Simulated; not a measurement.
# N vacancy in Th₃N₄: how the atoms around it move

An N vacancy in Th₃N₄, a crystal with space group R3̄m: charge state +3, in a supercell of 41 atoms whose total spin moment was set to 2 μB. The atoms were relaxed with r²SCAN.

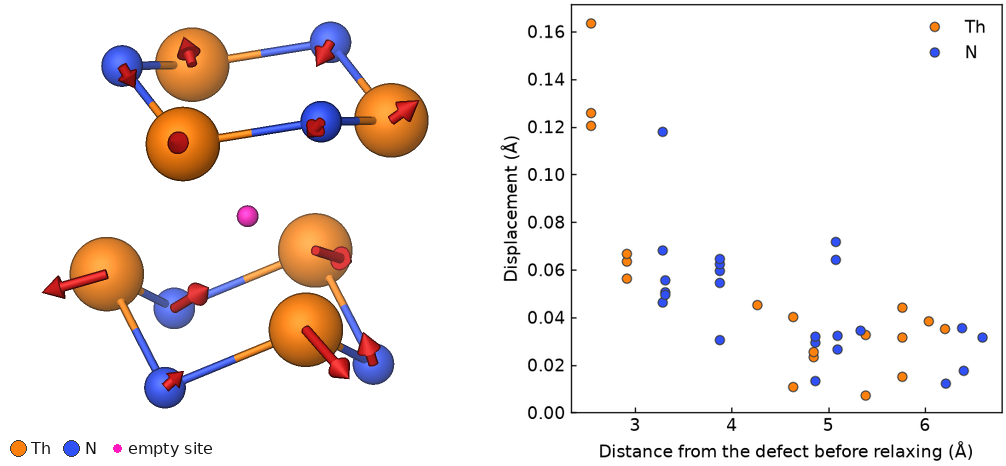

Left: the surroundings of the defect before relaxing, with arrows 9 times as long as the displacements. Right: how far each atom moves.

The nearest neighbours of the empty site are three Th. Their distance from it grows from 2.54 to 2.67 Å on average. The largest displacement is 0.16 Å; beyond 3.9 Å, half the shortest distance between a defect and its periodic image, no atom moves by more than 0.08 Å.

The run (relaxation of atoms, r2SCAN, spin-polarised, Th18N23, 41 atoms, charge +3, k-mesh 1×1×1, cutoff 500 eV) took 3.5 min on 4 threads of Arm Neoverse V2, shared host.
